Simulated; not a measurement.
# Molecular dynamics of C2H3FN (charge −1) (part 1 of 3)

C2H3FN, charge −1, SMILES [F-].CC#N, computed with RKS PBE0-D4/def2-SVPD.

Figures and captions count atoms from 1; the log counts them from 0 in places.

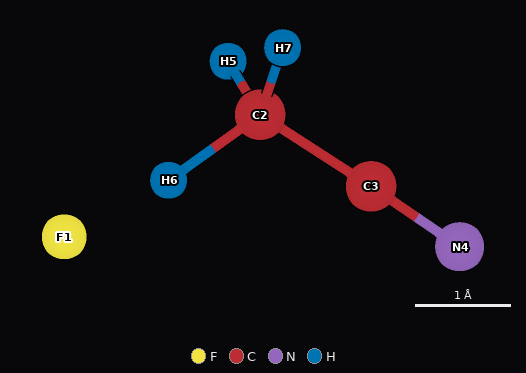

**Figure 1.** The input geometry (ball-and-stick view, seen at a tilt; atoms are numbered from 1 in the order of the input).

Input file:
```yaml
crystal:
  periodic: [false, false, false]
  atoms:
    - {symbol: F, position_ang: [-0.186396, -0.033949, -2.386057]}
    - {symbol: C, position_ang: [-0.297110, -0.224491, 0.168024]}
    - {symbol: C, position_ang: [0.693301, 0.466974, 0.933526]}
    - {symbol: N, position_ang: [1.507325, 1.036754, 1.528617]}
    - {symbol: H, position_ang: [-1.292169, 0.138315, 0.441987]}
    - {symbol: H, position_ang: [-0.181942, -0.087302, -1.066536]}
    - {symbol: H, position_ang: [-0.243007, -1.296302, 0.380440]}
basis:
  gaussian: {orbitals: def2-SVPD}
total_charge: -1
hamiltonian: {xc: pbe0, dispersion: d4}
md: {n_steps: 80, timestep: 1.0, temperature: 300, ensemble: nve, seed: 877, initial_velocities: maxwell_boltzmann}
```

Hardware: 4 threads of Arm Neoverse V1, 23 GiB of memory available, shared host.

Launched with:
```bash
dft run in.yaml --threads 4 --pin off --events-out ev --progress --plain --max-ram 9574MiB
```

What the program printed:
```
Functional definition: PBE0
  name "PBE0"
  cite "Adamo & Barone, J. Chem. Phys. 110, 6158 (1999) doi:10.1063/1.478522"
  cite "Perdew, Burke & Ernzerhof, Phys. Rev. Lett. 77, 3865 (1996) doi:10.1103/PhysRevLett.77.3865"
  parent pbe
  parameter a = 0.25
  parameter kappa = 0.804
  parameter beta = 0.06672455060314922
  exchange = (1 - a)*pbe_x(kappa = kappa, mu = beta*pi^2/3) + a*exact_x
  correlation = pbe_c(beta = beta)
890 factors; their error is unknown
mean field evaluation 1: about -6317.1128 eV, gradient 3.0e1 eV
mean field evaluation 2: about -6313.6455 eV, gradient 5.2e1 eV
mean field evaluation 4: about -6319.1109 eV, gradient 1.8e0 eV
mean field evaluation 8: about -6319.1326 eV, gradient 1.9e-1 eV
mean field evaluation 16: about -6319.1327 eV, gradient 1.8e-5 eV
mean field -6319.13266732 eV, -232.2238422620 hartree, gradient 1.8e-5 eV, S^2 0.000000; 0 other end points of the search recorded, 0 dependent functions left out
the calculation of the forces begins
reference -6319.13269663 eV, -232.2238433391 hartree; 16, 16 occupied and 91, 91 virtual orbitals, 890 factors
md step     0: t =     0.00 fs  T =   300.0 K  F+E_penalty+E_count = -6319.21252461 eV  E_kin = 0.193890 eV  conserved = -6319.01863461 eV  (28 SCF iters)
these checks for a lower state are left out or cut short: starts, cluster_reference, orbital_swaps, neighbouring_geometries, increment
890 factors; their error is unknown
mean field -6319.12363742 eV, -232.2235104194 hartree, gradient 1.5e-5 eV, S^2 0.000000; 0 other end points of the search recorded, 0 dependent functions left out
the calculation of the forces begins
reference -6319.12366621 eV, -232.2235114775 hartree; 16, 16 occupied and 91, 91 virtual orbitals, 890 factors
md step     1: t =     1.00 fs  T =   285.2 K  F+E_penalty+E_count = -6319.20321378 eV  E_kin = 0.184297 eV  conserved = -6319.01891722 eV  (31 SCF iters, 3 dispersion substeps)
[... from here on the SCF iterations and repeated set-up lines of each step are left out, up to the last step ...]
md step     2: t =     2.00 fs  T =   232.1 K  F+E_penalty+E_count = -6319.16836951 eV  E_kin = 0.150002 eV  conserved = -6319.01836772 eV  (32 SCF iters, 3 dispersion substeps)
md step     3: t =     3.00 fs  T =   158.2 K  F+E_penalty+E_count = -6319.11928132 eV  E_kin = 0.102264 eV  conserved = -6319.01701782 eV  (32 SCF iters, 3 dispersion substeps)
md step     4: t =     4.00 fs  T =    97.0 K  F+E_penalty+E_count = -6319.07827606 eV  E_kin = 0.062661 eV  conserved = -6319.01561524 eV  (32 SCF iters, 3 dispersion substeps)
md step     5: t =     5.00 fs  T =    78.3 K  F+E_penalty+E_count = -6319.06621321 eV  E_kin = 0.050588 eV  conserved = -6319.01562487 eV  (32 SCF iters, 3 dispersion substeps)
md step     6: t =     6.00 fs  T =   102.2 K  F+E_penalty+E_count = -6319.08296896 eV  E_kin = 0.066048 eV  conserved = -6319.01692109 eV  (32 SCF iters, 3 dispersion substeps)
md step     7: t =     7.00 fs  T =   142.1 K  F+E_penalty+E_count = -6319.10962251 eV  E_kin = 0.091818 eV  conserved = -6319.01780457 eV  (33 SCF iters, 3 dispersion substeps)
md step     8: t =     8.00 fs  T =   175.8 K  F+E_penalty+E_count = -6319.13133042 eV  E_kin = 0.113592 eV  conserved = -6319.01773808 eV  (33 SCF iters, 3 dispersion substeps)
md step     9: t =     9.00 fs  T =   198.9 K  F+E_penalty+E_count = -6319.14603446 eV  E_kin = 0.128537 eV  conserved = -6319.01749789 eV  (33 SCF iters, 3 dispersion substeps)
md step    10: t =    10.00 fs  T =   212.9 K  F+E_penalty+E_count = -6319.15507673 eV  E_kin = 0.137590 eV  conserved = -6319.01748668 eV  (33 SCF iters, 3 dispersion substeps)
md step    11: t =    11.00 fs  T =   217.1 K  F+E_penalty+E_count = -6319.15767158 eV  E_kin = 0.140289 eV  conserved = -6319.01738281 eV  (32 SCF iters, 3 dispersion substeps)
md step    12: t =    12.00 fs  T =   213.1 K  F+E_penalty+E_count = -6319.15479660 eV  E_kin = 0.137714 eV  conserved = -6319.01708284 eV  (32 SCF iters, 3 dispersion substeps)
md step    13: t =    13.00 fs  T =   206.3 K  F+E_penalty+E_count = -6319.15028273 eV  E_kin = 0.133323 eV  conserved = -6319.01695964 eV  (33 SCF iters, 3 dispersion substeps)
md step    14: t =    14.00 fs  T =   198.5 K  F+E_penalty+E_count = -6319.14548029 eV  E_kin = 0.128315 eV  conserved = -6319.01716493 eV  (33 SCF iters, 3 dispersion substeps)
md step    15: t =    15.00 fs  T =   185.1 K  F+E_penalty+E_count = -6319.13700220 eV  E_kin = 0.119621 eV  conserved = -6319.01738111 eV  (32 SCF iters, 3 dispersion substeps)
md step    16: t =    16.00 fs  T =   161.1 K  F+E_penalty+E_count = -6319.12137302 eV  E_kin = 0.104101 eV  conserved = -6319.01727222 eV  (32 SCF iters, 3 dispersion substeps)
md step    17: t =    17.00 fs  T =   129.2 K  F+E_penalty+E_count = -6319.10025760 eV  E_kin = 0.083471 eV  conserved = -6319.01678645 eV  (28 SCF iters, 3 dispersion substeps)
md step    18: t =    18.00 fs  T =   100.6 K  F+E_penalty+E_count = -6319.08121624 eV  E_kin = 0.065001 eV  conserved = -6319.01621544 eV  (34 SCF iters, 3 dispersion substeps)
md step    19: t =    19.00 fs  T =    87.9 K  F+E_penalty+E_count = -6319.07291160 eV  E_kin = 0.056808 eV  conserved = -6319.01610338 eV  (33 SCF iters, 3 dispersion substeps)
md step    20: t =    20.00 fs  T =    93.4 K  F+E_penalty+E_count = -6319.07701267 eV  E_kin = 0.060355 eV  conserved = -6319.01665725 eV  (34 SCF iters, 3 dispersion substeps)
md step    21: t =    21.00 fs  T =   105.6 K  F+E_penalty+E_count = -6319.08556889 eV  E_kin = 0.068263 eV  conserved = -6319.01730549 eV  (33 SCF iters, 3 dispersion substeps)
md step    22: t =    22.00 fs  T =   111.2 K  F+E_penalty+E_count = -6319.08929962 eV  E_kin = 0.071853 eV  conserved = -6319.01744638 eV  (34 SCF iters, 3 dispersion substeps)
md step    23: t =    23.00 fs  T =   106.8 K  F+E_penalty+E_count = -6319.08623765 eV  E_kin = 0.069017 eV  conserved = -6319.01722078 eV  (32 SCF iters, 3 dispersion substeps)
md step    24: t =    24.00 fs  T =    97.7 K  F+E_penalty+E_count = -6319.08011904 eV  E_kin = 0.063141 eV  conserved = -6319.01697800 eV  (32 SCF iters, 3 dispersion substeps)
md step    25: t =    25.00 fs  T =    90.4 K  F+E_penalty+E_count = -6319.07519714 eV  E_kin = 0.058441 eV  conserved = -6319.01675613 eV  (32 SCF iters, 3 dispersion substeps)
md step    26: t =    26.00 fs  T =    90.0 K  F+E_penalty+E_count = -6319.07483898 eV  E_kin = 0.058154 eV  conserved = -6319.01668527 eV  (32 SCF iters, 3 dispersion substeps)
md step    27: t =    27.00 fs  T =    97.3 K  F+E_penalty+E_count = -6319.07979872 eV  E_kin = 0.062874 eV  conserved = -6319.01692432 eV  (32 SCF iters, 3 dispersion substeps)
md step    28: t =    28.00 fs  T =   107.4 K  F+E_penalty+E_count = -6319.08664315 eV  E_kin = 0.069441 eV  conserved = -6319.01720243 eV  (32 SCF iters, 3 dispersion substeps)
md step    29: t =    29.00 fs  T =   114.6 K  F+E_penalty+E_count = -6319.09131356 eV  E_kin = 0.074076 eV  conserved = -6319.01723708 eV  (32 SCF iters, 3 dispersion substeps)
md step    30: t =    30.00 fs  T =   116.9 K  F+E_penalty+E_count = -6319.09273983 eV  E_kin = 0.075577 eV  conserved = -6319.01716241 eV  (32 SCF iters, 3 dispersion substeps)
md step    31: t =    31.00 fs  T =   115.0 K  F+E_penalty+E_count = -6319.09140340 eV  E_kin = 0.074337 eV  conserved = -6319.01706688 eV  (32 SCF iters, 3 dispersion substeps)
md step    32: t =    32.00 fs  T =   111.0 K  F+E_penalty+E_count = -6319.08851283 eV  E_kin = 0.071746 eV  conserved = -6319.01676673 eV  (32 SCF iters, 3 dispersion substeps)
md step    33: t =    33.00 fs  T =   111.3 K  F+E_penalty+E_count = -6319.08830439 eV  E_kin = 0.071930 eV  conserved = -6319.01637425 eV  (33 SCF iters, 3 dispersion substeps)
md step    34: t =    34.00 fs  T =   123.5 K  F+E_penalty+E_count = -6319.09615755 eV  E_kin = 0.079798 eV  conserved = -6319.01635997 eV  (32 SCF iters, 3 dispersion substeps)
md step    35: t =    35.00 fs  T =   147.3 K  F+E_penalty+E_count = -6319.11202999 eV  E_kin = 0.095223 eV  conserved = -6319.01680676 eV  (28 SCF iters, 3 dispersion substeps)
md step    36: t =    36.00 fs  T =   173.1 K  F+E_penalty+E_count = -6319.12918020 eV  E_kin = 0.111902 eV  conserved = -6319.01727822 eV  (33 SCF iters, 3 dispersion substeps)
md step    37: t =    37.00 fs  T =   190.3 K  F+E_penalty+E_count = -6319.14039184 eV  E_kin = 0.122975 eV  conserved = -6319.01741707 eV  (32 SCF iters, 3 dispersion substeps)
md step    38: t =    38.00 fs  T =   196.0 K  F+E_penalty+E_count = -6319.14390668 eV  E_kin = 0.126682 eV  conserved = -6319.01722428 eV  (33 SCF iters, 3 dispersion substeps)
md step    39: t =    39.00 fs  T =   195.8 K  F+E_penalty+E_count = -6319.14356250 eV  E_kin = 0.126570 eV  conserved = -6319.01699221 eV  (33 SCF iters, 3 dispersion substeps)
md step    40: t =    40.00 fs  T =   195.5 K  F+E_penalty+E_count = -6319.14350530 eV  E_kin = 0.126377 eV  conserved = -6319.01712799 eV  (33 SCF iters, 3 dispersion substeps)
md step    41: t =    41.00 fs  T =   192.8 K  F+E_penalty+E_count = -6319.14233273 eV  E_kin = 0.124603 eV  conserved = -6319.01772925 eV  (33 SCF iters, 3 dispersion substeps)
md step    42: t =    42.00 fs  T =   177.0 K  F+E_penalty+E_count = -6319.13256945 eV  E_kin = 0.114376 eV  conserved = -6319.01819334 eV  (32 SCF iters, 3 dispersion substeps)
md step    43: t =    43.00 fs  T =   142.3 K  F+E_penalty+E_count = -6319.10970393 eV  E_kin = 0.091979 eV  conserved = -6319.01772521 eV  (32 SCF iters, 3 dispersion substeps)
md step    44: t =    44.00 fs  T =   103.0 K  F+E_penalty+E_count = -6319.08300384 eV  E_kin = 0.066576 eV  conserved = -6319.01642741 eV  (33 SCF iters, 3 dispersion substeps)
md step    45: t =    45.00 fs  T =    88.8 K  F+E_penalty+E_count = -6319.07290255 eV  E_kin = 0.057385 eV  conserved = -6319.01551740 eV  (32 SCF iters, 3 dispersion substeps)
md step    46: t =    46.00 fs  T =   118.8 K  F+E_penalty+E_count = -6319.09285826 eV  E_kin = 0.076754 eV  conserved = -6319.01610376 eV  (32 SCF iters, 3 dispersion substeps)
md step    47: t =    47.00 fs  T =   179.9 K  F+E_penalty+E_count = -6319.13399410 eV  E_kin = 0.116274 eV  conserved = -6319.01772028 eV  (32 SCF iters, 3 dispersion substeps)
md step    48: t =    48.00 fs  T =   237.0 K  F+E_penalty+E_count = -6319.17203613 eV  E_kin = 0.153161 eV  conserved = -6319.01887537 eV  (33 SCF iters, 3 dispersion substeps)
md step    49: t =    49.00 fs  T =   262.3 K  F+E_penalty+E_count = -6319.18841164 eV  E_kin = 0.169517 eV  conserved = -6319.01889489 eV  (33 SCF iters, 3 dispersion substeps)
md step    50: t =    50.00 fs  T =   251.4 K  F+E_penalty+E_count = -6319.18069914 eV  E_kin = 0.162448 eV  conserved = -6319.01825119 eV  (33 SCF iters, 3 dispersion substeps)
md step    51: t =    51.00 fs  T =   215.3 K  F+E_penalty+E_count = -6319.15675574 eV  E_kin = 0.139125 eV  conserved = -6319.01763053 eV  (32 SCF iters, 3 dispersion substeps)
md step    52: t =    52.00 fs  T =   167.0 K  F+E_penalty+E_count = -6319.12512197 eV  E_kin = 0.107938 eV  conserved = -6319.01718436 eV  (33 SCF iters, 3 dispersion substeps)
md step    53: t =    53.00 fs  T =   117.6 K  F+E_penalty+E_count = -6319.09265203 eV  E_kin = 0.076029 eV  conserved = -6319.01662280 eV  (27 SCF iters, 3 dispersion substeps)
md step    54: t =    54.00 fs  T =    80.4 K  F+E_penalty+E_count = -6319.06797353 eV  E_kin = 0.051982 eV  conserved = -6319.01599162 eV  (33 SCF iters, 3 dispersion substeps)
md step    55: t =    55.00 fs  T =    68.6 K  F+E_penalty+E_count = -6319.06023517 eV  E_kin = 0.044360 eV  conserved = -6319.01587528 eV  (33 SCF iters, 3 dispersion substeps)
md step    56: t =    56.00 fs  T =    84.2 K  F+E_penalty+E_count = -6319.07089264 eV  E_kin = 0.054400 eV  conserved = -6319.01649272 eV  (33 SCF iters, 3 dispersion substeps)
md step    57: t =    57.00 fs  T =   113.6 K  F+E_penalty+E_count = -6319.09071578 eV  E_kin = 0.073448 eV  conserved = -6319.01726811 eV  (33 SCF iters, 3 dispersion substeps)
md step    58: t =    58.00 fs  T =   139.7 K  F+E_penalty+E_count = -6319.10790012 eV  E_kin = 0.090288 eV  conserved = -6319.01761215 eV  (33 SCF iters, 3 dispersion substeps)
md step    59: t =    59.00 fs  T =   153.9 K  F+E_penalty+E_count = -6319.11691308 eV  E_kin = 0.099436 eV  conserved = -6319.01747671 eV  (32 SCF iters, 3 dispersion substeps)
md step    60: t =    60.00 fs  T =   158.4 K  F+E_penalty+E_count = -6319.11957478 eV  E_kin = 0.102384 eV  conserved = -6319.01719107 eV  (33 SCF iters, 3 dispersion substeps)
md step    61: t =    61.00 fs  T =   159.2 K  F+E_penalty+E_count = -6319.12001846 eV  E_kin = 0.102860 eV  conserved = -6319.01715879 eV  (33 SCF iters, 3 dispersion substeps)
md step    62: t =    62.00 fs  T =   156.4 K  F+E_penalty+E_count = -6319.11856780 eV  E_kin = 0.101099 eV  conserved = -6319.01746920 eV  (33 SCF iters, 3 dispersion substeps)
md step    63: t =    63.00 fs  T =   144.0 K  F+E_penalty+E_count = -6319.11072826 eV  E_kin = 0.093088 eV  conserved = -6319.01764061 eV  (33 SCF iters, 3 dispersion substeps)
md step    64: t =    64.00 fs  T =   119.4 K  F+E_penalty+E_count = -6319.09433752 eV  E_kin = 0.077155 eV  conserved = -6319.01718282 eV  (32 SCF iters, 3 dispersion substeps)
md step    65: t =    65.00 fs  T =    92.7 K  F+E_penalty+E_count = -6319.07633049 eV  E_kin = 0.059896 eV  conserved = -6319.01643486 eV  (32 SCF iters, 3 dispersion substeps)
md step    66: t =    66.00 fs  T =    79.8 K  F+E_penalty+E_count = -6319.06776214 eV  E_kin = 0.051594 eV  conserved = -6319.01616794 eV  (33 SCF iters, 3 dispersion substeps)
md step    67: t =    67.00 fs  T =    87.2 K  F+E_penalty+E_count = -6319.07285503 eV  E_kin = 0.056376 eV  conserved = -6319.01647950 eV  (32 SCF iters, 3 dispersion substeps)
md step    68: t =    68.00 fs  T =   108.8 K  F+E_penalty+E_count = -6319.08719237 eV  E_kin = 0.070305 eV  conserved = -6319.01688714 eV  (32 SCF iters, 3 dispersion substeps)
md step    69: t =    69.00 fs  T =   135.1 K  F+E_penalty+E_count = -6319.10445339 eV  E_kin = 0.087340 eV  conserved = -6319.01711333 eV  (31 SCF iters, 3 dispersion substeps)
md step    70: t =    70.00 fs  T =   160.4 K  F+E_penalty+E_count = -6319.12088281 eV  E_kin = 0.103663 eV  conserved = -6319.01721965 eV  (27 SCF iters, 3 dispersion substeps)
md step    71: t =    71.00 fs  T =   181.4 K  F+E_penalty+E_count = -6319.13462359 eV  E_kin = 0.117248 eV  conserved = -6319.01737589 eV  (32 SCF iters, 3 dispersion substeps)
md step    72: t =    72.00 fs  T =   194.1 K  F+E_penalty+E_count = -6319.14311957 eV  E_kin = 0.125457 eV  conserved = -6319.01766283 eV  (31 SCF iters, 3 dispersion substeps)
md step    73: t =    73.00 fs  T =   192.1 K  F+E_penalty+E_count = -6319.14205069 eV  E_kin = 0.124179 eV  conserved = -6319.01787211 eV  (31 SCF iters, 3 dispersion substeps)
md step    74: t =    74.00 fs  T =   171.8 K  F+E_penalty+E_count = -6319.12862895 eV  E_kin = 0.111020 eV  conserved = -6319.01760919 eV  (32 SCF iters, 3 dispersion substeps)
md step    75: t =    75.00 fs  T =   139.8 K  F+E_penalty+E_count = -6319.10720749 eV  E_kin = 0.090342 eV  conserved = -6319.01686577 eV  (31 SCF iters, 3 dispersion substeps)
md step    76: t =    76.00 fs  T =   112.5 K  F+E_penalty+E_count = -6319.08897180 eV  E_kin = 0.072693 eV  conserved = -6319.01627917 eV  (31 SCF iters, 3 dispersion substeps)
md step    77: t =    77.00 fs  T =   102.6 K  F+E_penalty+E_count = -6319.08266852 eV  E_kin = 0.066302 eV  conserved = -6319.01636630 eV  (31 SCF iters, 3 dispersion substeps)
md step    78: t =    78.00 fs  T =   109.0 K  F+E_penalty+E_count = -6319.08726668 eV  E_kin = 0.070441 eV  conserved = -6319.01682565 eV  (32 SCF iters, 3 dispersion substeps)
md step    79: t =    79.00 fs  T =   122.3 K  F+E_penalty+E_count = -6319.09610715 eV  E_kin = 0.079032 eV  conserved = -6319.01707545 eV  (32 SCF iters, 3 dispersion substeps)
these checks for a lower state are left out or cut short: starts, cluster_reference, orbital_swaps, neighbouring_geometries, increment
890 factors; their error is unknown
mean field -6319.02617042 eV, -232.2199285732 hartree, gradient 1.5e-5 eV, S^2 0.000000; 0 other end points of the search recorded, 0 dependent functions left out
the calculation of the forces begins
reference -6319.02619950 eV, -232.2199296418 hartree; 16, 16 occupied and 91, 91 virtual orbitals, 890 factors
890 factors; their error is unknown
mean field -6319.02617042 eV, -232.2199285732 hartree, gradient 1.8e-5 eV, S^2 0.000000; 1 other end points of the search recorded, 0 dependent functions left out
the calculation of the forces begins
reference -6319.02619950 eV, -232.2199296418 hartree; 16, 16 occupied and 91, 91 virtual orbitals, 890 factors
md step    80: t =    80.00 fs  T =   136.8 K  F+E_penalty+E_count = -6319.10540130 eV  E_kin = 0.088422 eV  conserved = -6319.01697937 eV  (27 SCF iters, 3 dispersion substeps)
```

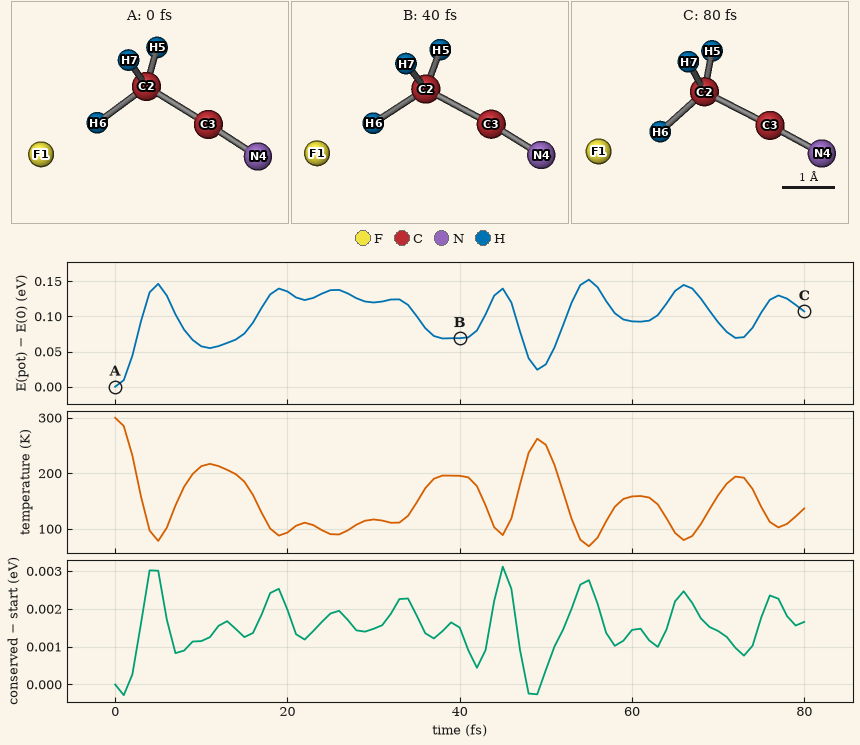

**Figure 2.** Frames of the molecular dynamics (ball-and-stick, seen at a tilt) above the curves, on which the letters mark them. The trajectory kept here has 81 frames over 80 fs. The temperature starts at 300 K, ranges from 69 to 300 K and averages 145 K over the second half. The potential energy ends 0.107 eV above its first value. The conserved quantity stays within 0.0034 eV. After an unweighted best fit of the last frame on the first, the root-mean-square displacement is 0.09 Å, and F1 has moved furthest (0.16 Å).

The run behind this (7 atoms in its input) took 63 s on 4 threads of Arm Neoverse V1. The machine was shared, so the time is rough. The program was a development build.
